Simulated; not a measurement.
# Run report: Zr2Ni, single-point calculation

System: Zr2Ni (I4/mcm, 6 atoms in the cell).
Method: DFT, PBE, plane waves, PAW, no spin polarisation.

The structure derives from an entry of the Crystallography Open Database. The geometry comes from this level: r2SCAN (a point of a series of volumes). Figures and captions count atoms from 1; the log counts them from 0 in places.

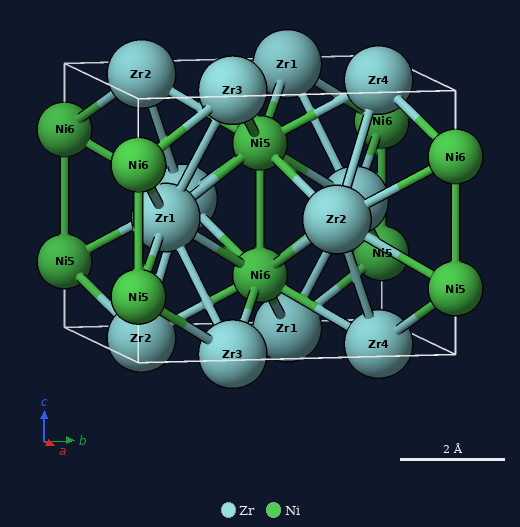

**Figure 1.** The structure as given in the input (ball-and-stick view of the cell 2 times as large as that of the calculation, set on its symmetry axes, seen slightly off an axis; atoms are numbered from 1 in the order of the input). Near neighbours in the crystal (not all of them lie inside the picture): Zr has 4 Ni at 2.67 Å and 3 Zr at 2.92 to 2.98 Å; Ni has 2 Ni at 2.56 Å and 8 Zr at 2.67 Å.

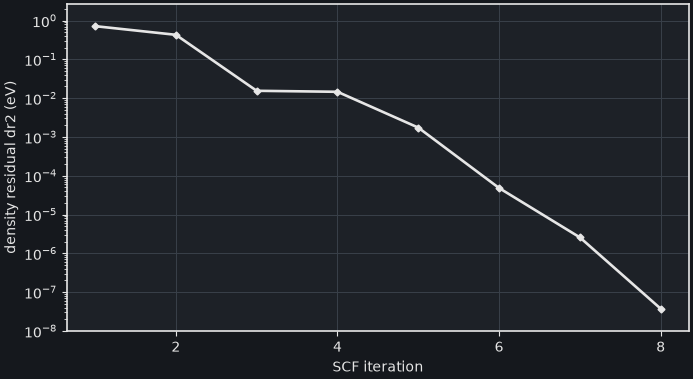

**Figure 2.** Convergence of the self-consistent field: density residual dr2 against the SCF iteration. The residual falls at every step.

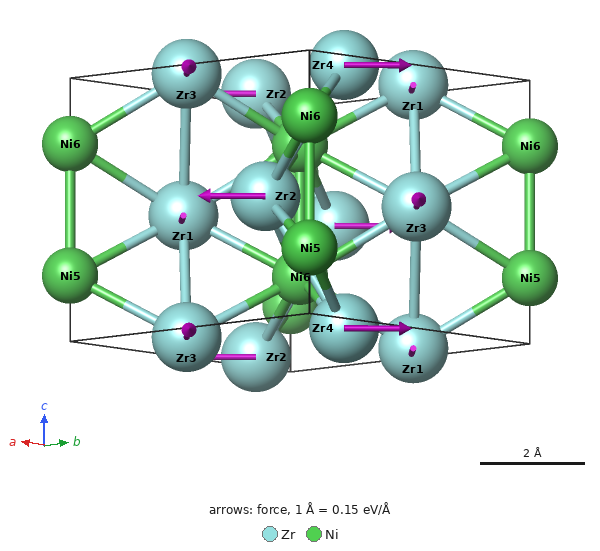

**Figure 3.** Forces on the atoms as pink arrows (ball-and-stick view of the cell 2 times as large as that of the calculation, set on its symmetry axes, seen at an oblique angle; atoms are numbered from 1 in the order of the input). The largest act on all 4 Zr atoms (0.20 eV/Å). 

These pictures come from the run below.

### The input
```yaml
crystal:
  lattice:
    - [-3.1406621678, 3.1406621678, 2.562281203]
    - [3.1406621678, -3.1406621678, 2.562281203]
    - [3.1406621678, 3.1406621678, -2.562281203]
  atoms:
    - { symbol: Zr, position: [0.6643710317, 0.1643710317, 0.8287420635] }
    - { symbol: Zr, position: [0.1643710317, 0.3356289683, 0.5] }
    - { symbol: Zr, position: [0.3356289683, 0.8356289683, 0.1712579365] }
    - { symbol: Zr, position: [0.8356289683, 0.6643710317, 0.5] }
    - { symbol: Ni, position: [0.25, 0.25, 0.0] }
    - { symbol: Ni, position: [0.75, 0.75, 0.0] }
kpoints:
  mp_grid: { grid: [2, 2, 2] }
hamiltonian:
  xc: pbe
scf:
  occupations: { method: fermi_dirac, width: 0.02 }
  n_extra_bands: 5
output:
  forces: true
  stress: true
  eigenvalues: true
basis:
  ecutwfc: 260
```

Run as:
```bash
dft run input.yaml --threads 2 --pin off --max-ram 3686MiB --backend cpu --events-out ev --progress --plain --runs-dir out
```

### Log
```
Warning: basis.ecutwfc = 260 eV is below the records' recommended 420 eV, and the density's cutoff is lower with it unless basis.ecutrho_ratio is high enough to keep the records' density cutoff: compare with a run at a higher cutoff
scf.n_extra_bands = 5 over 42 filled bands (N_el = 84.0): the run solves 47 bands
Engine: dft, x86_64-unknown-linux-gnu
Pseudopotentials: kind: paw
Pseudopotential: Zr, paw, valence charge 12, recommended cutoff 420 eV (normal), Zr.paw
Pseudopotential: Ni, paw, valence charge 18, recommended cutoff 420 eV (normal), Ni.paw
Functional definition: PBE
  parameter kappa = 0.804
  parameter beta = 0.06672455060314922
  exchange = pbe_x(kappa = kappa, mu = beta*pi^2/3)
  correlation = pbe_c(beta = beta)
Crystal: 6 atoms, lattice volume = 101.095 Å³
Basis set: ecut = 260 eV, 987 PW (Γ), exchange–correlation on 54×54×54 points (8 copies of the dense FFT grid, shifted against one another)
Bands: 47, of which v1, the nominal top of the filled ones, is band 42 counted from 1 (41 counted from 0)
Symmetry: 16 space group operations
Space group: I4/mcm (ITA 140), of the structure as read, at distance tolerance 4.7e-5 Å
k-points: 4 of 8
Non-local potential: Zr, projectors of the file, l = 0: 3, l = 1: 2, l = 2: 2, l = 3: 2
Non-local potential: Ni, projectors of the file, l = 0: 3, l = 1: 2, l = 2: 3, l = 3: 1
PAW form: soft (Blöchl's): semilocal exchange-correlation on the pseudo side does not see the compensation charge
PAW one-centre angular grid: Zr, 590 points (default); XC on 64 Gauss nodes
PAW one-centre angular grid: Ni, 590 points (default); XC on 64 Gauss nodes
Initial density: superposition of atomic densities (neutral atoms: chi_scale 0, normalization atom), corrected by the library's trained network
Initial wavefunctions: pseudopotential atomic-orbital guess
Functional: x = pbe(κ = 0.804, μ = 0.2195149727645171), c = pbe(β = 0.06672455060314922)
SCF iter   1: F=—  HF=-28412.888275 eV  |F-HF|=—  |Δ(HF+E_count)|=         —  Δρ=3.52e-2  dr2=7.19e-1  ethr=1.77e-3  ⟨swp⟩=5.2  Hψ=603  notcnv=0
preconditioner: auto → Resta (q_TF=auto, 2.645 Å⁻¹)  ε∞=6.0  [insulator: Δε(μ)=0.141 eV  Ē_g=12.757 eV  σ=0.020 eV  W_gap=0.94  n_scr=34 (ndim 8)  ℏωp=28.6 eV  f_vac=0.000  D(μ)=1.34/eV (n_scr^D=4)  ε∞_Penn≈6.0]
SCF iter   2: F=—  HF=-28412.720208 eV  |F-HF|=—  |Δ(HF+E_count)|=   1.68e-1  Δρ=2.46e-2  dr2=4.30e-1  ethr=8.56e-4  ⟨swp⟩=2.0  Hψ=310  notcnv=0  defer=1
preconditioner: auto → Kerker (q_TF=auto, 2.645 Å⁻¹)  [metal: Δε(μ)=0.097 eV  Ē_g=12.770 eV  σ=0.020 eV  W_gap=0.50  n_scr=34 (ndim 8)  ℏωp=28.6 eV  f_vac=0.000  D(μ)=6.65/eV (n_scr^D=70)]
SCF iter   3: F=—  HF=-28412.676208 eV  |F-HF|=—  |Δ(HF+E_count)|=   4.40e-2  Δρ=4.41e-3  dr2=1.55e-2  ethr=5.12e-4  ⟨swp⟩=2.0  Hψ=223  notcnv=0  defer=1
SCF iter   4: F=—  HF=-28412.667042 eV  |F-HF|=—  |Δ(HF+E_count)|=   9.17e-3  Δρ=4.30e-3  dr2=1.46e-2  ethr=1.85e-5  ⟨swp⟩=2.0  Hψ=273  notcnv=0  defer=1
SCF iter   5: F=—  HF=-28412.666644 eV  |F-HF|=—  |Δ(HF+E_count)|=   3.97e-4  Δρ=1.45e-3  dr2=1.74e-3  ethr=1.74e-5  ⟨swp⟩=1.2  Hψ=188  notcnv=0  defer=1
SCF iter   6: F=—  HF=-28412.666542 eV  |F-HF|=—  |Δ(HF+E_count)|=   1.02e-4  Δρ=2.62e-4  dr2=4.82e-5  ethr=2.07e-6  ⟨swp⟩=2.0  Hψ=205  notcnv=0  defer=1
SCF iter   7: F=—  HF=-28412.666507 eV  |F-HF|=—  |Δ(HF+E_count)|=   3.48e-5  Δρ=5.85e-5  dr2=2.57e-6  ethr=5.73e-8  ⟨swp⟩=1.8  Hψ=214  notcnv=0  defer=1
SCF iter   8: F=-28412.666507 eV  HF=-28412.666507 eV  |F-HF|=1.34e-8  |Δ(HF+E_count)|=   1.94e-7  Δρ=6.09e-6  dr2=3.73e-8  ethr=1.19e-10  ⟨swp⟩=4.0  Hψ=708  notcnv=0
SCF 1 converged in 8 iterations: F = -28412.666507 eV  dr2 = 3.73e-8
  greatest PAW one-centre occupation: 1.007 electrons in one spin orbital (limit 2), on the Ni atom at site 4 (counted from 0), in its partial waves of l = 1
SCF converged after 8 iterations
Free energy (F): -28412.666507 eV
Harris-Foulkes:  -28412.666507 eV  (|F-HF|=1.34e-8)
Internal energy: -28412.657282 eV  (E = F + TS)
E sigma→0 (E₀):  -28412.661895 eV
Entropy (-TS):   -0.009225 eV (-1.538 meV/atom)
Fermi energy:    16.864286 eV
--- Per-component energies (eV) ---
  E_band       = -866.459090
  E_kinetic    = 1925.998760
  E_local      = -11278.038152  (includes V_loc(G=0)·N_el)
  E_nonlocal   = 1628.151129
  E_hartree    = 4650.665337
  E_xc         = -823.634566
  E_vxc        = -992.451491  (∫ρ·V_xc dr)
  E_paw        = -15113.113381  (= ΣΔE_a)
  E_vpaw       = -1451.430218  (= ΣTr[D̂ρ^β])
  E_aug_tail   = -0.018924  (compensation charges beyond the density's cutoff)
  E_ewald      = -9402.667485
  E_smearing   = -0.009225  (= −TS)
  E_closure    = 0.000000  (closes the sum)
  Σ components = -28412.666507   (vs F -28412.666507, Δ=0.00e0)
--- Forces (eV/Å), atoms counted from 1 ---
  atom   1  Zr    -0.13914289    -0.13914289    -0.00000000
  atom   2  Zr     0.13914289    -0.13914289    -0.00000000
  atom   3  Zr     0.13914289     0.13914289     0.00000000
  atom   4  Zr    -0.13914289     0.13914289     0.00000000
  atom   5  Ni     0.00000000     0.00000000    -0.00000000
  atom   6  Ni     0.00000000    -0.00000000     0.00000000
  max |Σ_I F_I| component: 4.86e-17 eV/Å
--- Stress (GPa, compression-positive) ---
       16.437647       0.000000       0.000000
        0.000000      16.437647       0.000000
        0.000000      -0.000000      13.601467
  P = ⅓ Tr σ = 15.4923 GPa (154.923 kbar)
--- Band table (eV) ---
  k-point 0: bands = ["-86.9951", "-86.9893", "-47.4033", "-47.3059", "-47.2520", "-47.2520", "-47.2328", "-47.2328", "-31.4549", "-31.3187", "-31.2082", "-31.2082", "-9.8705", "-9.7181", "-9.7170", "-9.7170", "-9.6075", "-9.6075", "-9.4079", "-9.2973", "-9.2473", "-8.9631", "-8.9631", "-8.8879", "10.1461", "12.8382", "13.0706", "13.3647", "13.3647", "14.1937", "14.3536", "14.4165", "14.5019", "15.1043", "15.1043", "15.4291", "15.8869", "15.8869", "15.9157", "16.8019", "16.8601", "16.8601", "16.9817", "17.3681", "17.3681", "17.6069", "18.6742"]
  k-point 1: bands = ["-86.9934", "-86.9873", "-47.3830", "-47.3040", "-47.2232", "-47.2190", "-47.2187", "-47.2162", "-31.3945", "-31.3170", "-31.2660", "-31.2052", "-9.8536", "-9.8248", "-9.7236", "-9.5845", "-9.5687", "-9.4892", "-9.4788", "-9.2745", "-9.2031", "-9.0181", "-9.0142", "-8.9730", "11.7409", "12.9424", "13.3853", "13.3969", "13.5981", "13.7633", "13.9297", "14.2818", "14.4761", "14.4762", "15.1387", "15.1471", "15.5826", "15.9048", "15.9933", "16.0829", "16.2906", "16.3577", "17.1118", "17.5071", "17.5901", "17.6457", "18.8902"]
  k-point 2: bands = ["-86.9909", "-86.9909", "-47.3477", "-47.3477", "-47.2286", "-47.2286", "-47.2280", "-47.2280", "-31.3344", "-31.3344", "-31.2587", "-31.2587", "-9.9668", "-9.9668", "-9.6036", "-9.6036", "-9.4426", "-9.4426", "-9.2965", "-9.2965", "-9.1943", "-9.1943", "-8.9986", "-8.9986", "12.5350", "12.5350", "13.7052", "13.7052", "13.9556", "13.9556", "14.0824", "14.0824", "14.3071", "14.3071", "14.4228", "14.4228", "15.1622", "15.1622", "16.1970", "16.1970", "16.7047", "16.7047", "17.5540", "17.5540", "17.8024", "17.8024", "18.0717"]
  k-point 3: bands = ["-86.9939", "-86.9867", "-47.3773", "-47.3081", "-47.2250", "-47.2250", "-47.2140", "-47.2140", "-31.3170", "-31.3170", "-31.2775", "-31.2700", "-10.0550", "-9.8742", "-9.7480", "-9.5169", "-9.4659", "-9.4659", "-9.3667", "-9.1843", "-9.1504", "-9.1504", "-9.0180", "-9.0180", "12.6221", "13.4194", "13.4194", "13.4938", "13.6440", "14.1203", "14.3131", "14.3346", "14.4117", "14.4117", "14.5645", "14.5981", "15.0847", "15.0847", "16.1344", "16.1344", "16.1968", "16.7604", "16.8079", "17.8698", "18.2604", "18.2859", "18.2859"]
```

### Summary

```tsv
quantity	value
outcome	converged
space group (tolerance 0.01 Å)	I4/mcm (140)
electrons treated	84
free energy	−28412.6665 eV
Fermi energy	16.864 eV
band gap	none (metallic)
pressure	15.49 GPa
largest force (length of the vector)	0.197 eV/Å
hardware	2 threads of AMD EPYC (Zen 3), 24 GiB of memory available, shared host
wall time	0.68 s (CPU time 1.1 s)
peak memory	0.37 GiB
```

### Notes

The program warns: the cutoff is below the recommended one. The run has no spin polarisation, so a magnetic state may lie lower. The k-point mesh is coarse for a cell of this size, so the results may not be converged.
